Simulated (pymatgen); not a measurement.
# K₂RhF₆: powder lines of still and of vibrating atoms

K₂RhF₆, trigonal, space group P3̄m1 (No. 164), with a = 5.695 Å and c = 4.607 Å (computed by DFT). The lines were computed for Cu Kα radiation (1.5418 Å) by kinematic theory, once with the atoms at rest and then with B factors that average 0.73 Å², 1.47 Å² and 2.93 Å². Each pattern is scaled to its strongest line; the right panel compares each line with its height for atoms at rest, relative to the line at the lowest angle.

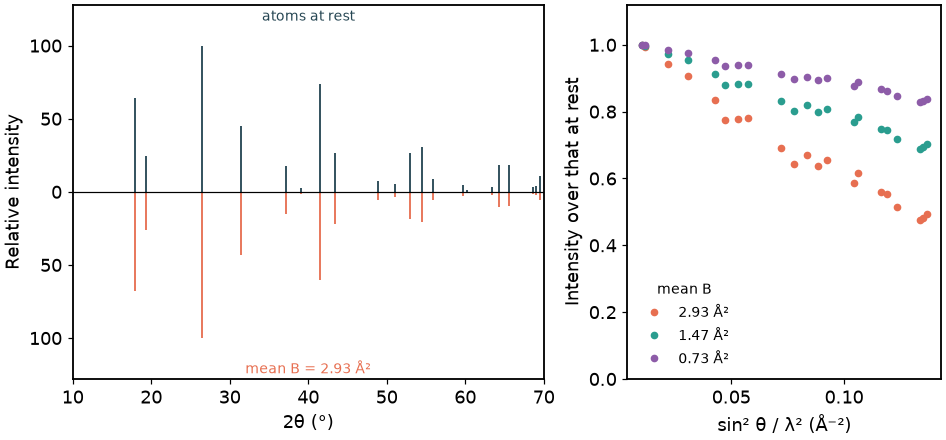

Thermal motion leaves every line where it is and weakens it by exp(−2B sin² θ/λ²), the more the higher the angle. (113) at 69.55°, the line at the highest angle that all runs share, keeps 49 % of its intensity when B averages 2.93 Å², measured against (100) at 17.98°. The formula with that mean B gives 48 %. The run says nothing on whether this crystal structure is the stable one.

Run times and hardware (pymatgen, X-ray powder pattern, K2RhF6): 4 runs, 1.5 s each, on 1 thread of Arm Neoverse V1, shared host.
